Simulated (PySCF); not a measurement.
# AsH3 (arsine) at CAM-B3LYP/cc-pVTZ

What is the vertical singlet–triplet gap of AsH3 (arsine) at CAM-B3LYP/cc-pVTZ? The job is set up through a Python script.

The calculation is run with PySCF 2.14.0.

1 further run of the same task is left out (set aside as unsound or not needed). Runs told in other sessions of the task aren't counted.

**The experiment to reproduce.**

From NIST CCCBDB, for the gas: dipole moment 0.2 D.

How close the calculation comes is told below.

### 1 The molecule

AsH3 has 4 atoms, charge 0, and is taken as a singlet. As SMILES, `[AsH3]`. The coordinates come from a PBE0-D4/def2-TZVP relaxation.

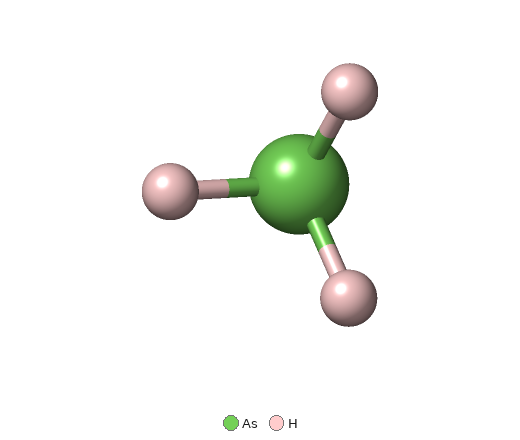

The structure, seen from a chosen angle (arsenic green, hydrogen pink).

### 2 A single-point energy at CAM-B3LYP/cc-pVTZ

job.py reads:

```python
from pyscf import gto, dft

molecule = gto.M(
    atom='As -0.215800 0.487600 -0.346000; H 0.349900 0.630300 1.059400; H -1.068000 -0.705500 0.061100; H 0.933900 -0.412500 -0.774500',
    basis='cc-pvtz',
    verbose=3,
    max_memory=1860,
)

mf = dft.RKS(molecule)
mf.xc = 'cam-b3lyp'
mf.grids.level = 5
mf.conv_tol = 1e-10
mf.kernel()
if not mf.converged:
    mf = mf.newton().run(mf.mo_coeff, mf.mo_occ)

energy = mf.e_tot
print('E = %.10f Eh' % energy)
```

Launch:

```bash
$ OMP_NUM_THREADS=1 python job.py
```

What it wrote:

```text
converged SCF energy = -2237.82440924884
E = -2237.8244092488 Eh
```

Run time: 14 s. Hardware: 1 thread of Arm Neoverse V2, shared host; peak memory 0.4 GiB.

### 3 The triplet

geometry.xyz reads:

```xyz
4

As    -0.215800     0.487600    -0.346000
H      0.349900     0.630300     1.059400
H     -1.068000    -0.705500     0.061100
H      0.933900    -0.412500    -0.774500
```

job.py reads:

```python
from pyscf import gto, dft

system = gto.M(
    atom='geometry.xyz',
    charge=0,
    basis='cc-pvtz',
    spin=2,
    max_memory=1860,
    verbose=3,
)

mf = dft.UKS(system)
mf.xc = 'cam-b3lyp'
mf.grids.level = 5
mf.conv_tol = 1e-10
mf.kernel()
if not mf.converged:
    mf = mf.newton().run(mf.mo_coeff, mf.mo_occ)

e_final = mf.e_tot
print(f'total energy: {e_final:.8f} hartree')
```

Launch:

```bash
$ OMP_NUM_THREADS=1 python job.py
```

What it wrote:

```text
WARN: HOMO 0.0102073141781804 >= LUMO -0.314294070868693

WARN: HOMO -0.132395837557806 >= LUMO -0.204361691363264

WARN: HOMO -0.120624758837719 >= LUMO -0.175936583945655

WARN: HOMO -0.12144419044754 >= LUMO -0.169825344178581

WARN: HOMO -0.121928256021319 >= LUMO -0.169286534198819

WARN: HOMO -0.122250420343759 >= LUMO -0.16922897307152

WARN: HOMO -0.122417737783803 >= LUMO -0.16901547139534

WARN: HOMO -0.122485056726935 >= LUMO -0.169070012921426

WARN: HOMO -0.122476759107372 >= LUMO -0.169039864776596

WARN: HOMO -0.122497761339354 >= LUMO -0.169054071362077

WARN: HOMO -0.122496375365786 >= LUMO -0.16903961274039

WARN: HOMO -0.12249571303982 >= LUMO -0.169036598111563

WARN: HOMO -0.122497042089398 >= LUMO -0.169034788102352

WARN: HOMO -0.122497510664859 >= LUMO -0.16903436552731

WARN: HOMO -0.122498694165833 >= LUMO -0.169039853377795

WARN: HOMO -0.122646313520639 >= LUMO -0.169057277715233

WARN: HOMO -0.122593487887703 >= LUMO -0.169054451503897

WARN: HOMO -0.122682880741705 >= LUMO -0.169058777101708

WARN: HOMO -0.123182346749197 >= LUMO -0.169046306326273

WARN: HOMO -0.124825454927985 >= LUMO -0.168945472888623

WARN: HOMO -0.125592697124287 >= LUMO -0.16888820991

WARN: HOMO -0.124818501482555 >= LUMO -0.168948432951892

WARN: HOMO -0.124323725892221 >= LUMO -0.168986209434407

WARN: HOMO -0.123815997670564 >= LUMO -0.169026047046858

WARN: HOMO -0.123072313142354 >= LUMO -0.169092680857392

WARN: HOMO -0.122780892833583 >= LUMO -0.16911959414867

WARN: HOMO -0.123152842842488 >= LUMO -0.169099363104456

WARN: HOMO -0.122230292999213 >= LUMO -0.169190012631623

WARN: HOMO -0.12261006645066 >= LUMO -0.169157445817216

WARN: HOMO -0.122340450385575 >= LUMO -0.169182151951139

WARN: HOMO -0.122418334171809 >= LUMO -0.169174522006061

WARN: HOMO -0.122408414778289 >= LUMO -0.169175708755739

WARN: HOMO -0.122417080067605 >= LUMO -0.169175128186525

converged SCF energy = -2237.60223356294  <S^2> = 2.0059298  2S+1 = 3.0039506
total energy: -2237.60223356 hartree
```

Run time: 57 s. Hardware: 1 thread of Arm Neoverse V2, shared host; peak memory 0.42 GiB.

### 4 What came out

At CAM-B3LYP/cc-pVTZ:

| quantity | value |
| --- | --- |
| singlet: total energy | -2237.82441 Eh |
| singlet: dipole moment | 0.33 D |
| singlet: HOMO energy | -9.16 eV |
| singlet: LUMO energy | 1.57 eV |
| singlet: HOMO–LUMO gap | 10.73 eV |
| triplet: total energy | -2237.60223 Eh |
| triplet: dipole moment | 0.16 D |
| triplet: HOMO energy (highest over α and β) | -3.33 eV |
| triplet: ⟨S²⟩ | 2.006 |
| vertical energy of the triplet above the singlet | 6.046 eV |

At this shape the triplet lies 6.05 eV (139 kcal/mol) above the singlet. At CAM-B3LYP/cc-pVTZ: Experiment gives 0.20 D for the dipole moment (NIST CCCBDB), so the computed value is 0.13 D (64 %) too high.
